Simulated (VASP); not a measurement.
# Bands of PbBiIO₂ along high-symmetry lines

PbBiIO₂ in the tetragonal space group I4mm, a = 4.073 Å and c = 13.883 Å. These bands were taken from an AM05 calculation by VASP (5 × 5 × 5 k-points). Zero is the top of the valence band.

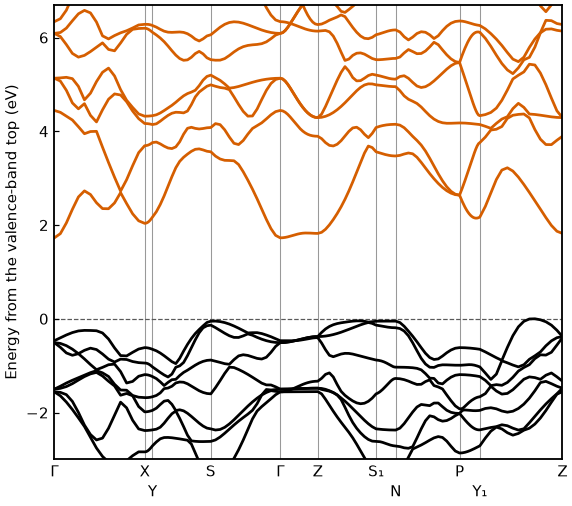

Along this path the valence-band top lies between Z and Y₁ (about 33 % of the way from Z) and the conduction-band bottom at Γ. The gap between them is 1.73 eV and indirect; the smallest vertical gap is 2.11 eV, between Z and Y₁ (about 7 % of the way from Z). Gaps from AM05 tend to fall short of measured ones, often by a third or more. Spin–orbit coupling is left out; with Bi and Pb in the crystal it would split and shift some of these bands, gaps included. The run says nothing on whether this crystal structure is the stable one.

| point | highest filled (eV) | lowest empty (eV) | difference (eV) |
| --- | --- | --- | --- |
| Γ | −0.47 | 1.73 | 2.19 |
| X | −0.62 | 2.04 | 2.65 |
| Y | −0.65 | 2.17 | 2.82 |
| S | −0.05 | 3.56 | 3.61 |
| Z | −0.38 | 1.82 | 2.20 |
| S₁ | −0.05 | 3.56 | 3.61 |
| N | −0.05 | 3.47 | 3.52 |
| P | −0.62 | 2.64 | 3.25 |
| Y₁ | −0.65 | 2.17 | 2.82 |

The run (VASP, SCF and bands, AM05, BiPbIO2, 5 atoms, k-mesh 5×5×5, cutoff 520 eV) took 6.7 min on 8 MPI ranks of AMD EPYC 7R43 (Zen 3), shared host.
